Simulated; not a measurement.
**Geometry relaxation, with input and output: CH$_{6}$MgSe (part 1 of 2)**

- system: CH$_{6}$MgSe
- method: RKS PBE0-D4/def2-TZVP

The geometry is a transition state displaced along its imaginary mode. The reaction was set up to form Mg1–Se5 and H2–H4 and to break Mg1–H2 and H4–Se5 (atoms counted from 1 in the order of the input); sticks are drawn by distance alone. Figures and captions count atoms from 1; the log counts them from 0 in places.

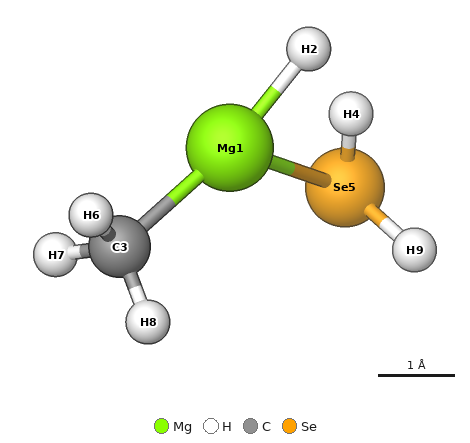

*The starting structure (ball-and-stick view, seen at a tilt; atoms are numbered from 1 in the order of the input). Sticks mark near contacts.*

Bond lengths as drawn: C–H 1.09 Å, C–Mg 2.09 Å, H–Mg 1.68 Å, H–Se 1.28 to 1.48 Å and Mg–Se 3.01 Å.

**Summary**

| quantity | value |
| --- | --- |
| outcome | converged |
| total energy | −71916.6877 eV |
| mean-field energy | −71916.5674 eV |
| dispersion energy | −0.1203 eV |
| SCF solution under orbital rotations | stable |
| largest force (length of the vector) at the end | 0.001 eV/Å |
| dipole moment | 3.15 D |
| hardware | 4 threads of Arm Neoverse V1, 23 GiB of memory available, shared host |
| wall time | 54 s (CPU time 3.3 min) |
| peak memory | 0.35 GiB |

**Input**
```yaml
crystal:
  periodic: [false, false, false]
  atoms:
    - {symbol: Mg, position_ang: [-0.454289, 0.427372, 0.400919]}
    - {symbol: H, position_ang: [-1.063480, 1.980513, 0.189033]}
    - {symbol: C, position_ang: [0.142444, -1.362685, 1.304144]}
    - {symbol: H, position_ang: [-0.583485, 1.691919, -1.634245]}
    - {symbol: Se, position_ang: [-0.071811, 0.950905, -2.541215]}
    - {symbol: H, position_ang: [-0.094386, -1.284410, 2.365584]}
    - {symbol: H, position_ang: [-0.386198, -2.236846, 0.916688]}
    - {symbol: H, position_ang: [1.213242, -1.562177, 1.221243]}
    - {symbol: H, position_ang: [1.297963, 1.395409, -2.222151]}
basis:
  gaussian: {orbitals: def2-TZVP}
hamiltonian: {xc: pbe0, dispersion: d4}
relax: {f_tol: 0.005, max_steps: 200}
```

Command:
```bash
dft run in.yaml --threads 4 --pin off --events-out ev --progress --plain --max-ram 9574MiB
```

**The program's output**
```
Functional definition: PBE0
  name "PBE0"
  cite "Adamo & Barone, J. Chem. Phys. 110, 6158 (1999) doi:10.1063/1.478522"
  cite "Perdew, Burke & Ernzerhof, Phys. Rev. Lett. 77, 3865 (1996) doi:10.1103/PhysRevLett.77.3865"
  parent pbe
  parameter a = 0.25
  parameter kappa = 0.804
  parameter beta = 0.06672455060314922
  exchange = (1 - a)*pbe_x(kappa = kappa, mu = beta*pi^2/3) + a*exact_x
  correlation = pbe_c(beta = beta)
1144 factors; their error is unknown
mean field evaluation 1: about -71908.0109 eV, gradient 5.5e1 eV
mean field evaluation 2: about -71900.8129 eV, gradient 6.7e1 eV
mean field evaluation 4: about -71915.3332 eV, gradient 2.1e0 eV
mean field evaluation 8: about -71915.7776 eV, gradient 1.3e-1 eV
mean field evaluation 16: about -71915.7776 eV, gradient 2.0e-5 eV
mean field -71915.77764773 eV, -2642.8560822891 hartree, gradient 2.0e-5 eV, S^2 0.000000; 0 other end points of the search recorded, 0 dependent functions left out
the calculation of the forces begins
reference -71915.77768675 eV, -2642.8560837233 hartree; 29, 29 occupied and 118, 118 virtual orbitals, 1144 factors
relax step   1: F+E_penalty+E_count = -71915.89259904 eV  Δ(F+E_penalty+E_count) = +0.000e0 eV  max|allowed force component| = 5.035e0 eV/Å  Δτ_max = 0.0000 Å  (26 SCF iters, accepted)
these checks for a lower state are left out or cut short: starts, cluster_reference, orbital_swaps, neighbouring_geometries, increment
1144 factors; their error is unknown
mean field -71916.43067949 eV, -2642.8800807637 hartree, gradient 2.2e-5 eV, S^2 0.000000; 0 other end points of the search recorded, 0 dependent functions left out
[... from here on the field's lines of each further geometry are left out, up to the last ...]
relax step   2: F+E_penalty+E_count = -71916.54365720 eV  Δ(F+E_penalty+E_count) = -6.511e-1 eV  max|allowed force component| = 9.631e-1 eV/Å  Δτ_max = 0.1979 Å  (29 SCF iters, accepted)
relax step   3: F+E_penalty+E_count = -71916.56945951 eV  Δ(F+E_penalty+E_count) = -2.580e-2 eV  max|allowed force component| = 9.714e-1 eV/Å  Δτ_max = 0.1956 Å  (28 SCF iters, accepted)
relax step   4: F+E_penalty+E_count = -71916.60123578 eV  Δ(F+E_penalty+E_count) = -3.178e-2 eV  max|allowed force component| = 4.646e-1 eV/Å  Δτ_max = 0.1790 Å  (30 SCF iters, accepted)
relax step   5: F+E_penalty+E_count = -71916.63132008 eV  Δ(F+E_penalty+E_count) = -3.008e-2 eV  max|allowed force component| = 1.606e-1 eV/Å  Δτ_max = 0.1234 Å  (29 SCF iters, accepted)
relax step   6: F+E_penalty+E_count = -71916.65019547 eV  Δ(F+E_penalty+E_count) = -1.888e-2 eV  max|allowed force component| = 1.875e-1 eV/Å  Δτ_max = 0.1731 Å  (27 SCF iters, accepted)
relax step   7: F+E_penalty+E_count = -71916.64755171 eV  Δ(F+E_penalty+E_count) = +2.644e-3 eV  max|allowed force component| = 2.824e-1 eV/Å  Δτ_max = 0.0780 Å  (29 SCF iters, rejected (line search))
relax step   8: F+E_penalty+E_count = -71916.65533973 eV  Δ(F+E_penalty+E_count) = -5.144e-3 eV  max|allowed force component| = 5.293e-2 eV/Å  Δτ_max = 0.0371 Å  (29 SCF iters, accepted)
relax step   9: F+E_penalty+E_count = -71916.66400565 eV  Δ(F+E_penalty+E_count) = -8.666e-3 eV  max|allowed force component| = 3.395e-2 eV/Å  Δτ_max = 0.0997 Å  (30 SCF iters, accepted)
relax step  10: F+E_penalty+E_count = -71916.66827973 eV  Δ(F+E_penalty+E_count) = -4.274e-3 eV  max|allowed force component| = 3.627e-1 eV/Å  Δτ_max = 0.1463 Å  (30 SCF iters, accepted)
relax step  11: F+E_penalty+E_count = -71916.67226737 eV  Δ(F+E_penalty+E_count) = -3.988e-3 eV  max|allowed force component| = 1.881e-1 eV/Å  Δτ_max = 0.0460 Å  (31 SCF iters, accepted)
relax step  12: F+E_penalty+E_count = -71916.67878168 eV  Δ(F+E_penalty+E_count) = -6.514e-3 eV  max|allowed force component| = 3.633e-2 eV/Å  Δτ_max = 0.1997 Å  (28 SCF iters, accepted)
relax step  13: F+E_penalty+E_count = -71916.68092949 eV  Δ(F+E_penalty+E_count) = -2.148e-3 eV  max|allowed force component| = 1.409e-1 eV/Å  Δτ_max = 0.1074 Å  (30 SCF iters, accepted)
relax step  14: F+E_penalty+E_count = -71916.67941902 eV  Δ(F+E_penalty+E_count) = +1.510e-3 eV  max|allowed force component| = 3.498e-1 eV/Å  Δτ_max = 0.1020 Å  (30 SCF iters, rejected (line search))
relax step  15: F+E_penalty+E_count = -71916.68333012 eV  Δ(F+E_penalty+E_count) = -2.401e-3 eV  max|allowed force component| = 5.074e-2 eV/Å  Δτ_max = 0.0509 Å  (30 SCF iters, accepted)
relax step  16: F+E_penalty+E_count = -71916.68530727 eV  Δ(F+E_penalty+E_count) = -1.977e-3 eV  max|allowed force component| = 8.897e-3 eV/Å  Δτ_max = 0.0958 Å  (30 SCF iters, accepted)
relax step  17: F+E_penalty+E_count = -71916.68300910 eV  Δ(F+E_penalty+E_count) = +2.298e-3 eV  max|allowed force component| = 3.315e-1 eV/Å  Δτ_max = 0.1488 Å  (28 SCF iters, rejected (line search))
relax step  18: F+E_penalty+E_count = -71916.68506197 eV  Δ(F+E_penalty+E_count) = +2.453e-4 eV  max|allowed force component| = 5.049e-2 eV/Å  Δτ_max = 0.0744 Å  (29 SCF iters, rejected (line search))
relax step  19: F+E_penalty+E_count = -71916.68591939 eV  Δ(F+E_penalty+E_count) = -6.121e-4 eV  max|allowed force component| = 1.618e-2 eV/Å  Δτ_max = 0.0366 Å  (29 SCF iters, accepted)
relax step  20: F+E_penalty+E_count = -71916.68658582 eV  Δ(F+E_penalty+E_count) = -6.664e-4 eV  max|allowed force component| = 6.962e-2 eV/Å  Δτ_max = 0.0740 Å  (29 SCF iters, accepted)
relax step  21: F+E_penalty+E_count = -71916.68689547 eV  Δ(F+E_penalty+E_count) = -3.097e-4 eV  max|allowed force component| = 7.511e-2 eV/Å  Δτ_max = 0.0338 Å  (31 SCF iters, accepted)
relax step  22: F+E_penalty+E_count = -71916.68726217 eV  Δ(F+E_penalty+E_count) = -3.667e-4 eV  max|allowed force component| = 6.602e-2 eV/Å  Δτ_max = 0.0404 Å  (29 SCF iters, accepted)
relax step  23: F+E_penalty+E_count = -71916.68746257 eV  Δ(F+E_penalty+E_count) = -2.004e-4 eV  max|allowed force component| = 3.561e-2 eV/Å  Δτ_max = 0.0499 Å  (29 SCF iters, accepted)
relax step  24: F+E_penalty+E_count = -71916.68758314 eV  Δ(F+E_penalty+E_count) = -1.206e-4 eV  max|allowed force component| = 2.792e-2 eV/Å  Δτ_max = 0.0248 Å  (30 SCF iters, accepted)
relax step  25: F+E_penalty+E_count = -71916.68761873 eV  Δ(F+E_penalty+E_count) = -3.560e-5 eV  max|allowed force component| = 1.586e-2 eV/Å  Δτ_max = 0.0031 Å  (32 SCF iters, accepted)
relax step  26: F+E_penalty+E_count = -71916.68763618 eV  Δ(F+E_penalty+E_count) = -1.745e-5 eV  max|allowed force component| = 2.771e-3 eV/Å  Δτ_max = 0.0032 Å  (32 SCF iters, accepted)
relax step  27: F+E_penalty+E_count = -71916.68763990 eV  Δ(F+E_penalty+E_count) = -3.716e-6 eV  max|allowed force component| = 1.715e-3 eV/Å  Δτ_max = 0.0050 Å  (31 SCF iters, accepted)
the calculation of the forces begins
reference -71916.56739727 eV, -2642.8851050494 hartree; 29, 29 occupied and 118, 118 virtual orbitals, 1144 factors
relax step  28: F+E_penalty+E_count = -71916.68764242 eV  Δ(F+E_penalty+E_count) = -2.521e-6 eV  max|allowed force component| = 1.341e-3 eV/Å  Δτ_max = 0.0070 Å  (31 SCF iters, accepted)
1144 factors; their error is unknown
mean field evaluation 224: about -71916.5674 eV, gradient 2.1e-3 eV
```

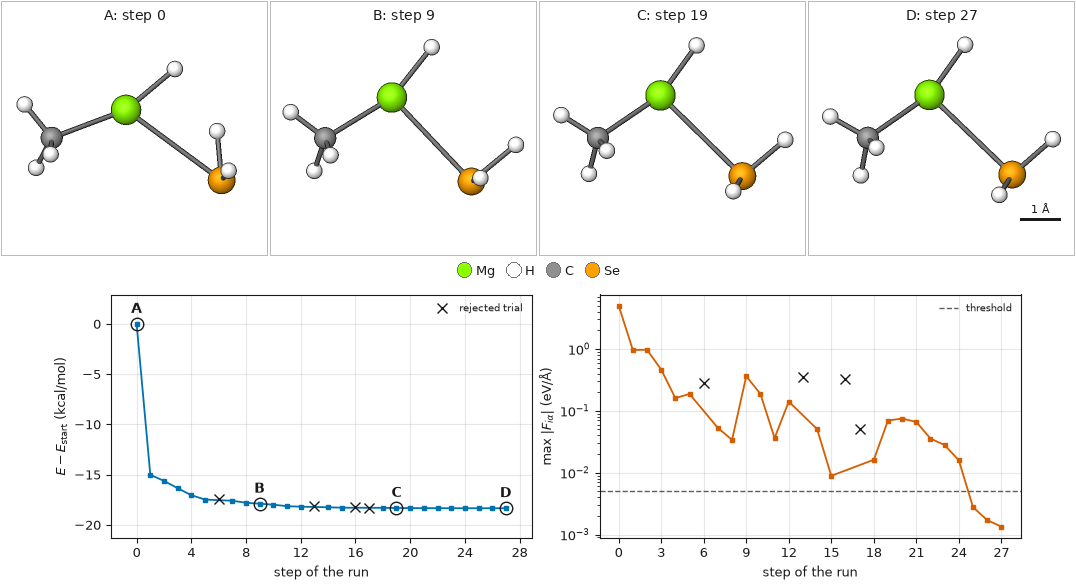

*Frames of the relaxation (ball-and-stick view, seen at a tilt) above the curves, on which the letters mark them (the first geometry is step 0 here and step 1 in the log).*

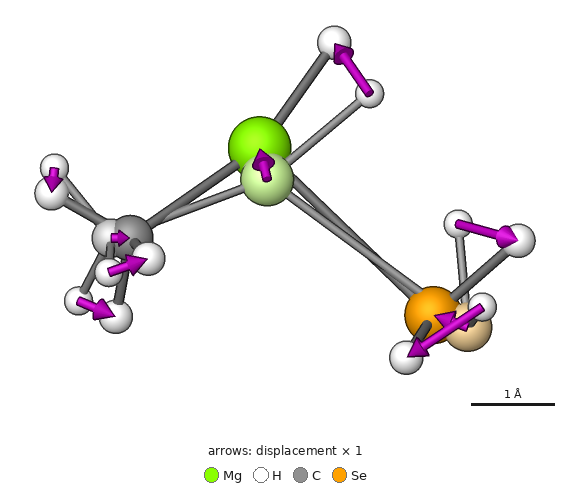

*Start (faint) and end (solid) with the displacements as pink arrows, at true length (ball-and-stick view, seen at a tilt). The two geometries are laid on each other by the best rigid fit.*

The energy falls by 18.3 kcal/mol in 27 geometry steps. Largest force component: 5 eV/Å at the start, 0.0013 eV/Å at the end. The line search rejected the trial steps at points 6, 13, 16, 17 (counted from 0) and went back. The atom that moves furthest after the best rigid fit is H9 (1.12 Å). Largest moves by element: H 1.12 Å, Mg 0.48 Å, Se 0.45 Å, C 0.23 Å. Among the contacts that change: H4–Se5 1.278 → 1.467 Å, Mg1–Se5 3.013 → 2.914 Å, Mg1–H2 1.682 → 1.723 Å, Se5–H9 1.475 → 1.468 Å. Among the angles that change: Mg1–Se5–H4 50.0° → 95.3°, C3–Mg1–Se5 122.3° → 99.5°, H2–Mg1–Se5 76.3° → 98.5°. (Atoms are counted from 1 in the order of the input.)

```
mean field -71916.56735839 eV, -2642.8851036206 hartree, gradient 2.1e-5 eV, S^2 0.000000; 1 other end points of the search recorded, 0 dependent functions left out
the calculation of the forces begins
reference -71916.56739727 eV, -2642.8851050494 hartree; 29, 29 occupied and 118, 118 virtual orbitals, 1144 factors
Total energy: -71916.68768130 eV, -2642.8895254059 hartree
Atom 0 at    -0.782899     0.599701     0.702038 Å, force     0.000256    -0.000573     0.000082 eV/Å
Atom 1 at    -1.705920     2.046470     0.857577 Å, force     0.000017     0.000398    -0.000044 eV/Å
Atom 2 at     0.230064    -1.177924     1.157705 Å, force     0.000523    -0.000250    -0.000044 eV/Å
Atom 3 at     0.117184     2.131074    -2.173872 Å, force     0.000083     0.001006    -0.000045 eV/Å
Atom 4 at    -0.278132     0.718024    -2.165161 Å, force    -0.001341    -0.000582    -0.000076 eV/Å
Atom 5 at     0.104740    -1.487456     2.200713 Å, force    -0.000051     0.000129    -0.000394 eV/Å
Atom 6 at    -0.112756    -2.015074     0.537655 Å, force     0.000260     0.000223     0.000217 eV/Å
Atom 7 at     1.309421    -1.084793     0.985677 Å, force    -0.000868    -0.000037     0.000254 eV/Å
Atom 8 at     1.118299     0.269978    -2.102333 Å, force     0.001121    -0.000313     0.000050 eV/Å
Dipole moment:     0.299302     0.049711    -0.581481 e Å
```

**Trajectory as extended XYZ (Å, eV, eV/Å), 28 frames, from step=1 to step=28**
```
9
Properties=species:S:1:pos:R:3:forces:R:3 step=1 energy=-71915.89260
Mg   -0.4543    0.4274    0.4009    0.1740  -0.5464   0.2016
H    -1.0635    1.9805    0.1890   -0.2188   0.4210   0.1698
C     0.1424   -1.3627    1.3041   -0.0504   0.1696  -0.1661
H    -0.5835    1.6919   -1.6342   -2.7757   4.3054   4.6939
Se   -0.0718    0.9509   -2.5412    3.0085  -4.2139  -5.0351
H    -0.0944   -1.2844    2.3656   -0.0034  -0.0661   0.2098
H    -0.3862   -2.2368    0.9167   -0.0166  -0.0396  -0.0343
H     1.2132   -1.5622    1.2212    0.0519  -0.0088  -0.0147
H     1.2980    1.3954   -2.2222   -0.1695  -0.0214  -0.0248
9
Properties=species:S:1:pos:R:3:forces:R:3 step=2 energy=-71916.54366
Mg   -0.4678    0.4143    0.4456    0.0124  -0.0241  -0.0436
H    -1.1097    2.0051    0.2906   -0.0501   0.0800   0.0622
C     0.1441   -1.3721    1.3200   -0.0204   0.0498  -0.0383
H    -0.6229    1.8481   -1.7492   -0.5679   0.9631   0.6591
Se   -0.0198    0.8641   -2.5840    0.6040  -0.9493  -0.6637
H    -0.0832   -1.3265    2.3897    0.0206  -0.0671   0.0568
H    -0.3770   -2.2428    0.9114    0.0018  -0.0235  -0.0020
H     1.2174   -1.5574    1.2204    0.0162  -0.0111   0.0000
H     1.3188    1.3673   -2.2444   -0.0166  -0.0178  -0.0304
9
Properties=species:S:1:pos:R:3:forces:R:3 step=3 energy=-71916.56946
Mg   -0.4752    0.4155    0.4602   -0.0282   0.1774  -0.0796
H    -1.1303    2.0215    0.3358   -0.0229  -0.0262   0.1010
C     0.1463   -1.3750    1.3166   -0.0186  -0.0003   0.0495
H    -0.6581    1.9892   -1.8800    0.4176  -0.9186  -0.4618
Se    0.0075    0.7469   -2.4829   -0.3037   0.9714   0.4479
H    -0.0672   -1.3571    2.3924    0.0294  -0.0564  -0.0294
H    -0.3721   -2.2430    0.8970    0.0036  -0.0193   0.0054
H     1.2200   -1.5544    1.2017    0.0069  -0.0065   0.0007
H     1.3291    1.3563   -2.2409   -0.0841  -0.1216  -0.0337
9
Properties=species:S:1:pos:R:3:forces:R:3 step=4 energy=-71916.60124
Mg   -0.5040    0.4813    0.4871   -0.0334   0.0503   0.0837
H    -1.1984    2.0733    0.4931    0.0159  -0.0465  -0.0496
C     0.1402   -1.3356    1.2858   -0.0025  -0.0310   0.0682
H    -0.6706    1.9100   -1.9244    0.4646  -0.4438  -0.2898
Se    0.0432    0.6917   -2.4509   -0.2908   0.4133   0.2626
H    -0.0465   -1.3990    2.3669    0.0236   0.0180  -0.1190
H    -0.3652   -2.1911    0.8238    0.0117  -0.0030  -0.0011
H     1.2154   -1.4857    1.1364    0.0022  -0.0218   0.0088
H     1.3859    1.2552   -2.2177   -0.1914   0.0644   0.0361
9
Properties=species:S:1:pos:R:3:forces:R:3 step=5 energy=-71916.63132
Mg   -0.5107    0.4893    0.5163   -0.0481   0.0228   0.0641
H    -1.2164    2.0727    0.5311    0.0256  -0.0349  -0.0389
C     0.1445   -1.3381    1.2904    0.0180  -0.0375   0.0425
H    -0.6207    1.9422   -2.0326    0.0474  -0.0721  -0.1118
Se    0.0238    0.6803   -2.4458   -0.0330   0.1248   0.1606
H    -0.0321   -1.4187    2.3721    0.0191   0.0296  -0.1208
H    -0.3618   -2.1900    0.8213    0.0112   0.0128   0.0030
H     1.2191   -1.4861    1.1303   -0.0127  -0.0153   0.0134
H     1.3545    1.2485   -2.1832   -0.0276  -0.0302  -0.0121
9
Properties=species:S:1:pos:R:3:forces:R:3 step=6 energy=-71916.65019
Mg   -0.5277    0.5002    0.5520   -0.0405   0.0153   0.0329
H    -1.2383    2.0759    0.5693    0.0026  -0.0082   0.0104
C     0.1540   -1.3389    1.2831    0.0351  -0.0329   0.0146
H    -0.6002    2.0029   -2.1934    0.0968  -0.1875  -0.0589
Se    0.0027    0.6651   -2.3730   -0.1088   0.1683   0.0748
H    -0.0058   -1.4343    2.3654    0.0133   0.0180  -0.0906
H    -0.3568   -2.1872    0.8113    0.0066   0.0237   0.0085
H     1.2270   -1.4859    1.1068   -0.0319   0.0025   0.0132
H     1.3452    1.2023   -2.1215    0.0268   0.0009  -0.0049
9
Properties=species:S:1:pos:R:3:forces:R:3 step=7 energy=-71916.64755 accepted=F
Mg   -0.5743    0.5057    0.5910    0.0650   0.0565  -0.0901
H    -1.2651    2.0815    0.6424   -0.0391   0.0212   0.0026
C     0.1661   -1.3290    1.2434   -0.0882   0.0210   0.2824
H    -0.5690    1.9950   -2.2369    0.0388  -0.0698  -0.0483
Se    0.0025    0.6438   -2.3588   -0.0644   0.0864   0.0832
H     0.0091   -1.4084    2.3263   -0.0856  -0.0191   0.0257
H    -0.3641   -2.1758    0.7942    0.1204  -0.0327  -0.0498
H     1.2409   -1.4734    1.1091    0.0414  -0.0493  -0.2108
H     1.3540    1.1606   -2.1106    0.0116  -0.0142   0.0051
```
